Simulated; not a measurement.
**CH₃Si (doublet): trial inputs and their diagnosis at a displaced geometry (v1)**

3 inputs are run for CH₃Si (doublet) as typed; the log has to tell whether the result can be used and what must change.

The runs use an electronic-structure code, Gaussian basis; the settings change from run to run.

16 further runs of the same task are left out: 6 that didn't finish, 10 set aside as unsound or not needed.

**1. What is computed**

The geometry is a PBE0/def2-TZVP stationary point (not a proven minimum) with its atoms shifted at random (size 0.040 Å).

5 atoms, charge 0, spin multiplicity 2.

Atoms are counted from 1 here; the program's logs count them from 0.

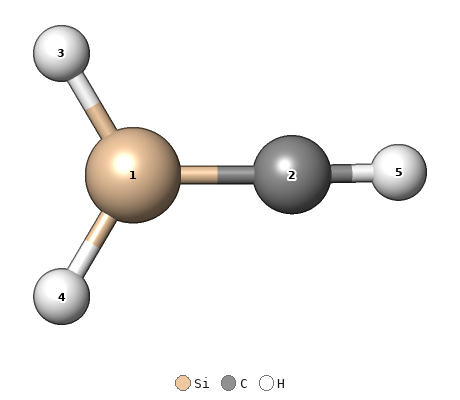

The structure; silicon light orange, carbon grey, hydrogen white; atoms are numbered from 1 in the order of the file.

**2. Attempt 1**

Input file in.yaml:

```yaml
crystal:
  periodic: [false, false, false]
  atoms:
    - {symbol: Si, position_ang: [0.002723, 0.004028, 0.498261]}
    - {symbol: C, position_ang: [0.001889, -0.012115, -1.181068]}
    - {symbol: H, position_ang: [0.049853, 1.294218, 1.239205]}
    - {symbol: H, position_ang: [-0.052923, -1.262642, 1.269007]}
    - {symbol: H, position_ang: [-0.095308, 0.000560, -2.318175]}
basis:
  gaussian: {orbitals: 6-31G}
magnetization: {spin_polarized: false, initial_magnetization: 1}
correlation: {active_space: {ras: {orbitals: [11, 1, 16], electrons: 24, max_holes: 2, max_particles: 2}, fixed_orbitals: true}}
output: {forces: true}
```

Started as:

```sh
> dft run in.yaml --threads 1 --pin off --events-out ev --progress --plain --max-ram 2393MiB
```

The program printed:

```text
Functional definition: HF
  name "HF"
  cite "Fock, Z. Phys. 61, 126 (1930) doi:10.1007/BF01340294"
  parent pbe
  exchange = exact_x
  correlation = 0
363 factors; integrals over basis functions are off by at most 2.4e-4 eV
mean field evaluation 1: about -8932.9307 eV, gradient 1.7e1 eV
mean field evaluation 2: about -8932.9333 eV, gradient 1.7e1 eV
mean field evaluation 4: about -8934.2755 eV, gradient 2.3e0 eV
mean field evaluation 8: about -8934.3102 eV, gradient 4.3e-4 eV
mean field -8934.31017078 eV, -328.3298428833 hartree, gradient 1.4e-6 eV, S^2 0.750000; 1 other end points of the search recorded, 0 dependent functions left out
reference -8934.31017078 eV, -328.3298428833 hartree; 12, 11 occupied and 16, 17 virtual orbitals, 363 factors
Error: 24 electrons in 28 orbitals form no window around the highest filled level of the reference
```

Wall time 0.12 s (1 thread of AMD EPYC 9R45, shared host).

**Diagnosis.** The run stopped with an error. The electron count of the restricted space is wrong. To mend it, count the correlated electrons again.

**3. Attempt 2**

Input file in.yaml:

```yaml
crystal:
  periodic: [false, false, false]
  atoms:
    - {symbol: Si, position_ang: [0.002723, 0.004028, 0.498261]}
    - {symbol: C, position_ang: [0.001889, -0.012115, -1.181068]}
    - {symbol: H, position_ang: [0.049853, 1.294218, 1.239205]}
    - {symbol: H, position_ang: [-0.052923, -1.262642, 1.269007]}
    - {symbol: H, position_ang: [-0.095308, 0.000560, -2.318175]}
basis:
  gaussian: {orbitals: cc-pVDZ}
magnetization: {spin_polarized: false, initial_magnetization: 1}
correlation: {method: full_ci, electrons: outside_noble_gas}
scf: {lower_state_search: off}
```

Same command.

The program printed:

```text
Error: YAML parse error: error: line 12 column 23: unknown variant `full_ci`, expected one of mp2, rpa, ccsd, ccsd_t, bccd, bccd_t, ccsdt, ccsdt_q, ccsdt_q_b, ccsdtq, fci, sc_nevpt2, fic_nevpt4_sd, fic_mrcisd_q, fic_mrcisd_q_relaxed
  --> <input>:12:23
   |
10 |   gaussian: {orbitals: cc-pVDZ}
11 | magnetization: {spin_polarized: false, initial_magnetization: 1}
12 | correlation: {method: full_ci, electrons: outside_noble_gas}
   |                       ^ unknown variant `full_ci`, expected one of mp2, rpa, ccsd, ccsd_t, bccd, bccd_t, ccsdt, ccsdt_q, ccsdt_q_b, ccsdtq, fci, sc_nevpt2, fic_nevpt4_sd, fic_mrcisd_q, fic_mrcisd_q_relaxed
13 | scf: {lower_state_search: off}
   |
```

Wall time 0.03 s (1 thread of AMD EPYC 9R45, shared host).

**Diagnosis.** The run was refused. The method's name isn't one that the program knows. Cure: name one from the list in the message.

**4. Attempt 3**

Input file in.yaml:

```yaml
crystal:
  periodic: [false, false, false]
  atoms:
    - {symbol: Si, position_ang: [0.002723, 0.004028, 0.498261]}
    - {symbol: C, position_ang: [0.001889, -0.012115, -1.181068]}
    - {symbol: H, position_ang: [0.049853, 1.294218, 1.239205]}
    - {symbol: H, position_ang: [-0.052923, -1.262642, 1.269007]}
    - {symbol: H, position_ang: [-0.095308, 0.000560, -2.318175]}
basis:
  gaussian: {orbitals: cc-pVDZ}
magnetization: {spin_polarized: true, initial_magnetization: 2}
correlation: {method: bccd_t, electrons: outside_noble_gas}
scf: {lower_state_search: light}
```

Launched as before.

The program printed:

```text
Error: a molecule whose nuclei and cores have a total charge of 23 cannot have a net charge of 0 together with 2 unpaired electrons
```

It took 0.03 s on 1 thread of AMD EPYC 9R45, shared host.

**Diagnosis.** The run was refused. The number of unpaired electrons doesn't fit the electron count. To mend it, make charge and initial_magnetization agree.

**5. Summary**

```csv
attempt,level,ended,cause,time
1,CISD/6-31G,stopped by an error,the electron count of the restricted space is wrong,0.12 s
2,'full_ci'/cc-pVDZ,refused,the method's name isn't one that the program knows,0.03 s
3,BCCD(T) on UHF/cc-pVDZ,refused,the number of unpaired electrons doesn't fit the electron count,0.03 s
```

1 stopped by an error, 2 refused.
